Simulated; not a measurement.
Run report: CH$_{10}$Si$_{3}$, geometry relaxation

CH$_{10}$Si$_{3}$, computed with RKS PBE0-D4/def2-SVP.

The input holds or restrains some coordinates. Figures and captions count atoms from 1; the log counts them from 0 in places.

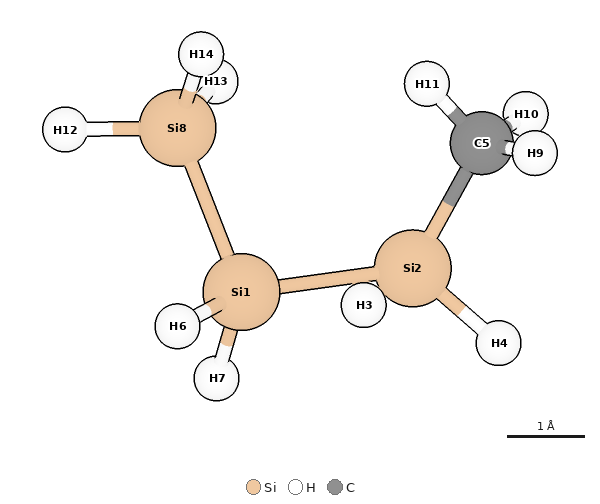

Fig. 1: The input geometry (ball-and-stick view, seen on its broad side; atoms are numbered from 1 in the order of the input). Bond lengths as drawn: C–H 1.09 Å, C–Si 1.91 Å, H–Si 1.46 to 1.51 Å and Si–Si 2.32 to 2.37 Å.

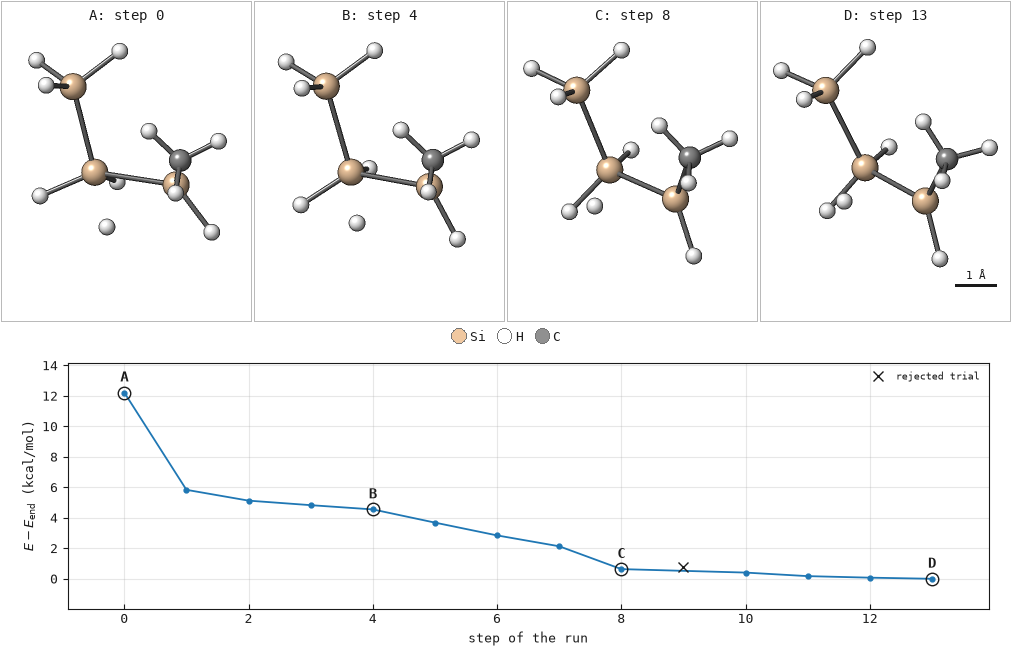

Fig. 2: Frames of the restrained relaxation (ball-and-stick view, seen at a tilt) above the curves, on which the letters mark them (the first geometry is step 0 here and step 1 in the log).

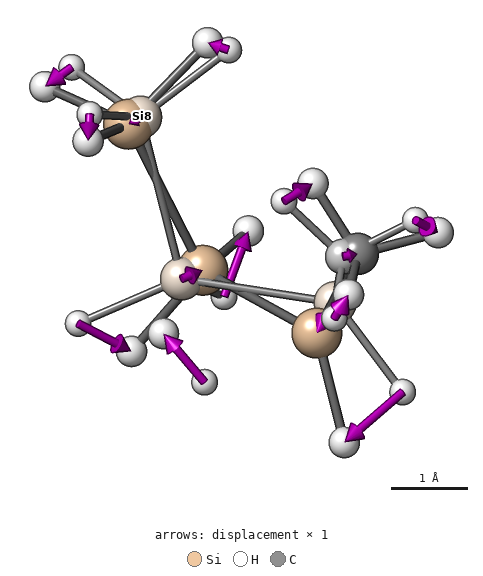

Fig. 3: Start (faint) and end (solid) with the displacements as pink arrows, at true length (ball-and-stick view, seen at a tilt). The two geometries are laid on each other by the best rigid fit. The atom that moves furthest after the best rigid fit is H4 (1.08 Å). Largest moves by element: H 1.08 Å, Si 0.56 Å, C 0.21 Å. Among the contacts that change: Si1–H7 1.477 → 1.520 Å, Si2–C5 1.910 → 1.873 Å, Si8–H13 1.467 → 1.499 Å, Si8–H12 1.464 → 1.496 Å. Among the angles that change: Si2–Si1–H6 143.6° → 110.9°, Si2–Si1–H7 96.3° → 117.1°, H7–Si1–Si8 121.3° → 102.6°. The energy falls by 12.2 kcal/mol in 13 geometry steps. The largest force component goes from 0.88 to 0.038 eV/Å. The line search rejected the trial step at point 9 (counted from 0) and went back. (Atoms are counted from 1 in the order of the input.)

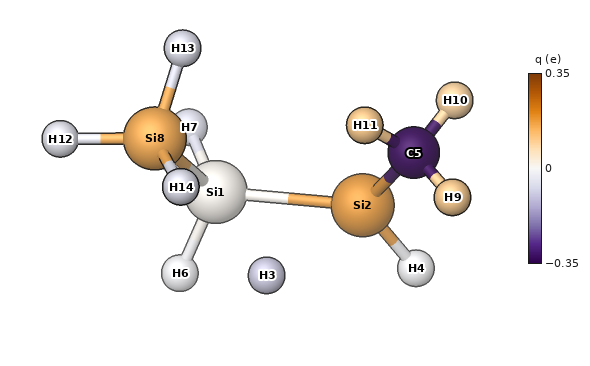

Fig. 4: Mulliken charges, as the colour of each atom (ball-and-stick view, seen at a tilt; atoms are numbered from 1 in the order of the input; Mulliken charges depend strongly on the basis). By element: Si +0.01 to +0.19, H −0.10 to +0.11 and C −0.34 e.

The input and output of the run follow.

Input:
```yaml
crystal:
  periodic: [false, false, false]
  atoms:
    - {symbol: Si, position_ang: [0.699200, 1.403300, 0.408900]}
    - {symbol: Si, position_ang: [-0.589900, 0.481900, -1.352200]}
    - {symbol: H, position_ang: [-1.237200, 1.500600, 0.274800]}
    - {symbol: H, position_ang: [-1.474100, 1.172000, -2.314800]}
    - {symbol: C, position_ang: [-1.542000, -1.142600, -1.030000]}
    - {symbol: H, position_ang: [0.627800, 2.270400, 1.638900]}
    - {symbol: H, position_ang: [1.489100, 2.324200, -0.433300]}
    - {symbol: Si, position_ang: [1.625900, -0.540500, 1.264700]}
    - {symbol: H, position_ang: [-2.598000, -0.965600, -0.841700]}
    - {symbol: H, position_ang: [-1.467700, -1.815900, -1.880600]}
    - {symbol: H, position_ang: [-1.136800, -1.664400, -0.166700]}
    - {symbol: H, position_ang: [2.849500, -0.252600, 2.014800]}
    - {symbol: H, position_ang: [2.006800, -1.507000, 0.229100]}
    - {symbol: H, position_ang: [0.747400, -1.263800, 2.188100]}
basis:
  gaussian: {orbitals: def2-SVP}
hamiltonian: {xc: pbe0, dispersion: d4}
relax: {f_tol: 0.04, max_steps: 150, escape_saddle: false, constraints: [{distance: [0, 2]}, {distance: [0, 1]}, {distance: [1, 2]}]}
```

Launch command:
```bash
dft run in.yaml --threads 8 --pin off --events-out ev --progress --plain --max-ram 19148MiB
```

What the program printed:
```
Functional definition: PBE0
  name "PBE0"
  cite "Adamo & Barone, J. Chem. Phys. 110, 6158 (1999) doi:10.1063/1.478522"
  cite "Perdew, Burke & Ernzerhof, Phys. Rev. Lett. 77, 3865 (1996) doi:10.1103/PhysRevLett.77.3865"
  parent pbe
  parameter a = 0.25
  parameter kappa = 0.804
  parameter beta = 0.06672455060314922
  exchange = (1 - a)*pbe_x(kappa = kappa, mu = beta*pi^2/3) + a*exact_x
  correlation = pbe_c(beta = beta)
1234 factors; integrals over basis functions are off by at most 3.9e-4 eV
mean field evaluation 1: about -24806.3639 eV, gradient 4.0e1 eV
mean field evaluation 2: about -24804.7387 eV, gradient 4.5e1 eV
mean field evaluation 4: about -24810.4454 eV, gradient 1.7e0 eV
mean field evaluation 8: about -24810.4621 eV, gradient 8.8e-2 eV
mean field evaluation 16: about -24810.4622 eV, gradient 6.8e-5 eV
mean field -24810.46218472 eV, -911.7676681533 hartree, gradient 6.8e-5 eV, S^2 0.000000; 0 other end points of the search recorded, 0 dependent functions left out
the calculation of the forces begins
reference -24810.46221771 eV, -911.7676693656 hartree; 29, 29 occupied and 89, 89 virtual orbitals, 1234 factors
relax step   1: F+E_penalty+E_count = -24810.78503226 eV  Δ(F+E_penalty+E_count) = +0.000e0 eV  max|allowed force component| = 8.811e-1 eV/Å  Δτ_max = 0.0000 Å  (25 SCF iters, accepted)
  distance Si 0 - H 2 held at 1.943475 Å   reaction = +5.4535e-1 eV/Å
  distance Si 0 - Si 1 held at 2.369015 Å   reaction = -2.0998e-1 eV/Å
  distance Si 1 - H 2 held at 2.025803 Å   reaction = +1.1797e0 eV/Å
these checks for a lower state are left out or cut short: starts, cluster_reference, orbital_swaps, neighbouring_geometries, increment
1234 factors; integrals over basis functions are off by at most 3.8e-4 eV
mean field -24810.73885440 eV, -911.7778355764 hartree, gradient 2.7e-5 eV, S^2 0.000000; 0 other end points of the search recorded, 0 dependent functions left out
[... from here on the field's lines of each further geometry are left out, up to the last ...]
relax step   2: F+E_penalty+E_count = -24811.06175004 eV  Δ(F+E_penalty+E_count) = -2.767e-1 eV  max|allowed force component| = 3.334e-1 eV/Å  Δτ_max = 0.1959 Å  (26 SCF iters, accepted)
relax step   3: F+E_penalty+E_count = -24811.09250469 eV  Δ(F+E_penalty+E_count) = -3.075e-2 eV  max|allowed force component| = 1.765e-1 eV/Å  Δτ_max = 0.1033 Å  (25 SCF iters, accepted)
relax step   4: F+E_penalty+E_count = -24811.10538583 eV  Δ(F+E_penalty+E_count) = -1.288e-2 eV  max|allowed force component| = 1.003e-1 eV/Å  Δτ_max = 0.1165 Å  (24 SCF iters, accepted)
relax step   5: F+E_penalty+E_count = -24811.11750599 eV  Δ(F+E_penalty+E_count) = -1.212e-2 eV  max|allowed force component| = 1.069e-1 eV/Å  Δτ_max = 0.0682 Å  (24 SCF iters, accepted)
relax step   6: F+E_penalty+E_count = -24811.15502800 eV  Δ(F+E_penalty+E_count) = -3.752e-2 eV  max|allowed force component| = 2.683e-1 eV/Å  Δτ_max = 0.1960 Å  (26 SCF iters, accepted)
relax step   7: F+E_penalty+E_count = -24811.19143004 eV  Δ(F+E_penalty+E_count) = -3.640e-2 eV  max|allowed force component| = 4.936e-1 eV/Å  Δτ_max = 0.1949 Å  (27 SCF iters, accepted)
relax step   8: F+E_penalty+E_count = -24811.22236474 eV  Δ(F+E_penalty+E_count) = -3.093e-2 eV  max|allowed force component| = 5.575e-1 eV/Å  Δτ_max = 0.1695 Å  (26 SCF iters, accepted)
relax step   9: F+E_penalty+E_count = -24811.28732645 eV  Δ(F+E_penalty+E_count) = -6.496e-2 eV  max|allowed force component| = 1.576e-1 eV/Å  Δτ_max = 0.2000 Å  (26 SCF iters, accepted)
relax step  10: F+E_penalty+E_count = -24811.28260463 eV  Δ(F+E_penalty+E_count) = +4.722e-3 eV  max|allowed force component| = 1.701e-1 eV/Å  Δτ_max = 0.1982 Å  (26 SCF iters, rejected (line search))
relax step  11: F+E_penalty+E_count = -24811.29720651 eV  Δ(F+E_penalty+E_count) = -9.880e-3 eV  max|allowed force component| = 1.565e-1 eV/Å  Δτ_max = 0.0962 Å  (22 SCF iters, accepted)
relax step  12: F+E_penalty+E_count = -24811.30730101 eV  Δ(F+E_penalty+E_count) = -1.009e-2 eV  max|allowed force component| = 1.206e-1 eV/Å  Δτ_max = 0.0999 Å  (23 SCF iters, accepted)
relax step  13: F+E_penalty+E_count = -24811.31166884 eV  Δ(F+E_penalty+E_count) = -4.368e-3 eV  max|allowed force component| = 1.120e-1 eV/Å  Δτ_max = 0.1500 Å  (22 SCF iters, accepted)
the calculation of the forces begins
reference -24810.99373161 eV, -911.7872021411 hartree; 29, 29 occupied and 89, 89 virtual orbitals, 1234 factors
relax step  14: F+E_penalty+E_count = -24811.31485846 eV  Δ(F+E_penalty+E_count) = -3.190e-3 eV  max|allowed force component| = 3.776e-2 eV/Å  Δτ_max = 0.0236 Å  (25 SCF iters, accepted)
  distance Si 0 - H 2 held at 1.943475 Å   reaction = -1.0739e0 eV/Å
  distance Si 0 - Si 1 held at 2.369015 Å   reaction = +9.0017e-1 eV/Å
  distance Si 1 - H 2 held at 2.025803 Å   reaction = +2.4477e0 eV/Å
1234 factors; integrals over basis functions are off by at most 3.6e-4 eV
mean field evaluation 96: about -24807.2634 eV, gradient 3.8e1 eV
mean field -24810.99369838 eV, -911.7872009199 hartree, gradient 3.7e-5 eV, S^2 0.000000; 1 other end points of the search recorded, 0 dependent functions left out
the calculation of the forces begins
reference -24810.99373161 eV, -911.7872021411 hartree; 29, 29 occupied and 89, 89 virtual orbitals, 1234 factors
Total energy: -24811.31489169 eV, -911.7990045562 hartree
Atom 0 at     0.856998     1.359854     0.110764 Å, force     0.240673    -0.071779    -0.872086 eV/Å
Atom 1 at    -1.046353     0.634006    -1.098629 Å, force     0.921114     0.744958     2.852717 eV/Å
Atom 2 at    -0.894146     1.023224     0.883596 Å, force    -1.158590    -0.655821    -1.968639 eV/Å
Atom 3 at    -2.087221     1.590090    -1.569958 Å, force    -0.003616    -0.006075     0.003264 eV/Å
Atom 4 at    -1.490372    -1.180484    -1.229356 Å, force     0.026396    -0.024486    -0.020768 eV/Å
Atom 5 at     0.574157     2.636624     0.835410 Å, force    -0.005627     0.012549     0.009401 eV/Å
Atom 6 at     2.108524     1.675225    -0.692562 Å, force     0.004603    -0.009715    -0.015353 eV/Å
Atom 7 at     1.540697    -0.457900     1.431254 Å, force     0.020693    -0.034997    -0.024897 eV/Å
Atom 8 at    -2.542929    -1.358950    -0.964575 Å, force     0.019444    -0.010386    -0.000724 eV/Å
Atom 9 at    -1.321358    -1.535547    -2.259573 Å, force    -0.016983     0.012020     0.027706 eV/Å
Atom 10 at    -0.843569    -1.770958    -0.561070 Å, force    -0.037758     0.027258    -0.019284 eV/Å
Atom 11 at     2.625905    -0.042574     2.373459 Å, force    -0.003398     0.012405     0.003249 eV/Å
Atom 12 at     2.103064    -1.513978     0.527473 Å, force    -0.009546     0.000867     0.018985 eV/Å
Atom 13 at     0.416602    -1.058630     2.213764 Å, force     0.002594     0.003201     0.006430 eV/Å
Dipole moment:    -0.312373    -0.257066    -0.315685 e Å
```

Trajectory as extended XYZ (Å, eV, eV/Å), 8 of the 14 frames kept, from step=1 to step=14:
```
14
Properties=species:S:1:pos:R:3:forces:R:3 step=1 energy=-24810.78503
Si    0.6992    1.4033    0.4089   -0.4596   0.3983  -0.2790
Si   -0.5899    0.4819   -1.3522   -0.7008  -0.3695   1.1373
H    -1.2372    1.5006    0.2748    0.8502  -0.7050  -1.0071
H    -1.4741    1.1720   -2.3148   -0.1098   0.6710  -0.1321
C    -1.5420   -1.1426   -1.0300    0.2476   0.5715   0.3771
H     0.6278    2.2704    1.6389   -0.6071  -0.0292   0.1864
H     1.4891    2.3242   -0.4333    0.5544   0.1054  -0.1999
Si    1.6259   -0.5405    1.2647    0.2758  -0.1535  -0.1819
H    -2.5980   -0.9656   -0.8417   -0.4338   0.0992   0.0305
H    -1.4677   -1.8159   -1.8806    0.1582  -0.1824  -0.4862
H    -1.1368   -1.6644   -0.1667    0.2075  -0.2989   0.3741
H     2.8495   -0.2526    2.0148    0.5143   0.2941   0.3750
H     2.0068   -1.5070    0.2291    0.0599  -0.2886  -0.5392
H     0.7474   -1.2638    2.1881   -0.5567  -0.1124   0.3450
14
Properties=species:S:1:pos:R:3:forces:R:3 step=3 energy=-24811.09251
Si    0.7152    1.3879    0.3382    0.0149   0.1302   0.1096
Si   -0.6389    0.4363   -1.3569   -0.6313   1.0095   1.5191
H    -1.2249    1.4839    0.2750    0.5336  -0.9962  -1.4976
H    -1.4604    1.3458   -2.2338    0.0912  -0.0539   0.0938
C    -1.5791   -1.1658   -0.9984    0.0121   0.0403  -0.0950
H     0.3541    2.2216    1.5569    0.0653  -0.0697  -0.1765
H     1.7018    2.2493   -0.4016   -0.0148  -0.0445   0.0385
Si    1.7130   -0.5388    1.2602   -0.1410   0.0402   0.0110
H    -2.6516   -0.9946   -0.8314    0.0085  -0.0144   0.0126
H    -1.4682   -1.8164   -1.8822   -0.0157  -0.0298   0.0380
H    -1.1570   -1.7008   -0.1349    0.0151   0.0158   0.0002
H     2.9293   -0.2232    2.0737   -0.0226   0.0222  -0.0194
H     2.0632   -1.5016    0.1721    0.0364  -0.0183   0.0003
H     0.7036   -1.1836    2.1629    0.0485  -0.0314  -0.0345
14
Properties=species:S:1:pos:R:3:forces:R:3 step=5 energy=-24811.11751
Si    0.7190    1.4088    0.3205    0.1640  -0.1380  -0.2851
Si   -0.6762    0.4663   -1.3460   -0.4437   1.0180   1.8101
H    -1.2237    1.3922    0.3706    0.3708  -0.9258  -1.6442
H    -1.4935    1.4046   -2.1718   -0.0960   0.0147  -0.0460
C    -1.5601   -1.1685   -1.0128    0.0381  -0.0882   0.0398
H     0.3774    2.3261    1.4532   -0.0163   0.0964   0.0875
H     1.8024    2.1648   -0.4084   -0.0100  -0.0632   0.0259
Si    1.6516   -0.5345    1.2546    0.0136  -0.0417   0.0284
H    -2.6338   -1.0358   -0.8153    0.0449   0.0061  -0.0072
H    -1.4472   -1.8444   -1.8774    0.0258   0.0636   0.0208
H    -1.0941   -1.6624   -0.1442   -0.0600  -0.0078  -0.0484
H     2.8461   -0.1928    2.0893   -0.0188  -0.0072   0.0126
H     2.0710   -1.4759    0.1660   -0.0070   0.0553   0.0201
H     0.6612   -1.2485    2.1218   -0.0055   0.0177  -0.0142
14
Properties=species:S:1:pos:R:3:forces:R:3 step=7 energy=-24811.19143
Si    0.7601    1.4319    0.2543    0.7428   0.1272  -0.7344
Si   -0.8457    0.5923   -1.2718   -0.1196   0.6075   2.4717
H    -1.1341    1.2185    0.6331   -0.2869  -0.7623  -1.9019
H    -1.7777    1.4935   -2.0163   -0.0084  -0.0013   0.0590
C    -1.5060   -1.1805   -1.0641    0.0447   0.1037   0.1593
H     0.4765    2.5811    1.1937   -0.0129  -0.1712  -0.1797
H     2.0619    1.9073   -0.4574   -0.4936  -0.1947   0.2494
Si    1.5505   -0.5243    1.2818    0.0549  -0.0572  -0.0188
H    -2.5955   -1.1774   -0.8709    0.2391   0.0265  -0.0674
H    -1.3030   -1.8298   -1.9329    0.0218   0.1834  -0.0121
H    -1.0012   -1.6341   -0.1919   -0.0911   0.0308  -0.1056
H     2.6846   -0.1597    2.1883   -0.0313  -0.0259   0.0126
H     2.0895   -1.4101    0.1916   -0.0542   0.0673   0.1013
H     0.5401   -1.3087    2.0625   -0.0052   0.0660  -0.0333
14
Properties=species:S:1:pos:R:3:forces:R:3 step=8 energy=-24811.22237
Si    0.7930    1.4272    0.2130    0.7504   0.2545  -0.8156
Si   -0.9225    0.6344   -1.2156    0.1287   0.4008   2.6210
H    -1.0633    1.1767    0.7312   -0.6133  -0.7452  -1.9646
H    -1.9030    1.5330   -1.9092    0.0831  -0.0646   0.1239
C    -1.4839   -1.1886   -1.0927   -0.0526   0.2412   0.0516
H     0.5070    2.6438    1.0769    0.0591  -0.3031  -0.2481
H     2.1145    1.8290   -0.5246   -0.5575  -0.1667   0.3034
Si    1.5298   -0.5170    1.3098    0.0387  -0.0154  -0.0328
H    -2.5774   -1.2411   -0.9101    0.3338   0.0127  -0.0907
H    -1.2417   -1.7823   -1.9950   -0.0320   0.2351   0.0994
H    -0.9682   -1.6608   -0.2376   -0.0626   0.0607  -0.0987
H     2.6417   -0.1598    2.2475   -0.0434  -0.0179  -0.0059
H     2.0914   -1.4145    0.2427   -0.0417   0.0353   0.0944
H     0.4824   -1.2800    2.0636    0.0093   0.0727  -0.0373
14
Properties=species:S:1:pos:R:3:forces:R:3 step=10 energy=-24811.28261 accepted=F
Si    0.8588    1.4103    0.1306    0.2682  -0.1944  -1.1291
Si   -1.0507    0.6354   -1.0380    1.0734   0.7253   2.6257
H    -0.8659    1.0279    0.9408   -1.3697  -0.6157  -1.9188
H    -2.0409    1.5687   -1.6466   -0.0702  -0.0091   0.1363
C    -1.4584   -1.1944   -1.1856    0.0207   0.1438   0.1503
H     0.5983    2.6739    0.8910   -0.0514  -0.0520  -0.0215
H     2.0655    1.7419   -0.7347    0.0569   0.0032   0.1120
Si    1.5083   -0.4758    1.3704    0.0628   0.0687   0.0141
H    -2.5317   -1.3657   -1.0168    0.0083  -0.0415  -0.0327
H    -1.1785   -1.5953   -2.1741   -0.0157   0.0909   0.0423
H    -0.8905   -1.7434   -0.4190   -0.0048  -0.0444  -0.0282
H     2.6029   -0.1320    2.3302   -0.0118  -0.0138   0.0233
H     2.0399   -1.5135    0.4282   -0.0329  -0.0109   0.0267
H     0.3429   -1.0379    2.1236    0.0662  -0.0501  -0.0004
14
Properties=species:S:1:pos:R:3:forces:R:3 step=12 energy=-24811.30730
Si    0.8527    1.3978    0.1305    0.2180  -0.2569  -0.9046
Si   -1.0194    0.6274   -1.0999    0.8675   0.8515   2.8329
H    -0.9134    1.0725    0.8735   -1.1091  -0.7049  -1.9619
H    -2.0301    1.5778   -1.6383   -0.0653  -0.0105   0.0021
C    -1.4808   -1.1877   -1.1752    0.0206   0.0028  -0.0406
H     0.5697    2.6550    0.8877    0.0061   0.0172  -0.0026
H     2.0958    1.7235   -0.6793    0.0320   0.0149   0.0215
Si    1.5268   -0.4778    1.3783    0.0177   0.0555  -0.0046
H    -2.5521   -1.3365   -0.9789   -0.0105  -0.0039   0.0058
H    -1.2460   -1.5993   -2.1703   -0.0130   0.0222   0.0080
H    -0.9004   -1.7562   -0.4333    0.0071   0.0192   0.0092
H     2.5909   -0.0795    2.3508    0.0109  -0.0347   0.0176
H     2.1043   -1.4880    0.4350    0.0205   0.0014   0.0093
H     0.4020   -1.1290    2.1192   -0.0025   0.0261   0.0079
14
Properties=species:S:1:pos:R:3:forces:R:3 step=14 energy=-24811.31486
Si    0.8570    1.3599    0.1108    0.2407  -0.0718  -0.8721
Si   -1.0464    0.6340   -1.0986    0.9211   0.7450   2.8527
H    -0.8941    1.0232    0.8836   -1.1586  -0.6558  -1.9686
H    -2.0872    1.5901   -1.5700   -0.0036  -0.0061   0.0033
C    -1.4904   -1.1805   -1.2294    0.0264  -0.0245  -0.0208
H     0.5742    2.6366    0.8354   -0.0056   0.0125   0.0094
H     2.1085    1.6752   -0.6926    0.0046  -0.0097  -0.0154
Si    1.5407   -0.4579    1.4313    0.0207  -0.0350  -0.0249
H    -2.5429   -1.3590   -0.9646    0.0194  -0.0104  -0.0007
H    -1.3214   -1.5355   -2.2596   -0.0170   0.0120   0.0277
H    -0.8436   -1.7710   -0.5611   -0.0378   0.0273  -0.0193
H     2.6259   -0.0426    2.3735   -0.0034   0.0124   0.0032
H     2.1031   -1.5140    0.5275   -0.0095   0.0009   0.0190
H     0.4166   -1.0586    2.2138    0.0026   0.0032   0.0064
```

Key numbers:

| quantity | value |
| --- | --- |
| outcome | converged under the restraints of the input |
| total energy | −24811.3149 eV |
| mean-field energy | −24810.9937 eV |
| dispersion energy | −0.3212 eV |
| SCF solution under orbital rotations | stable |
| largest force (length of the vector) at the end, held atoms and coordinates included | 3.089 eV/Å |
| dipole moment | 2.46 D |
| hardware | 8 threads of Intel Xeon @ 2.90GHz, 31 GiB of memory available, shared host |
| wall time | 14 s (CPU time 85 s) |
| peak memory | 0.3 GiB |
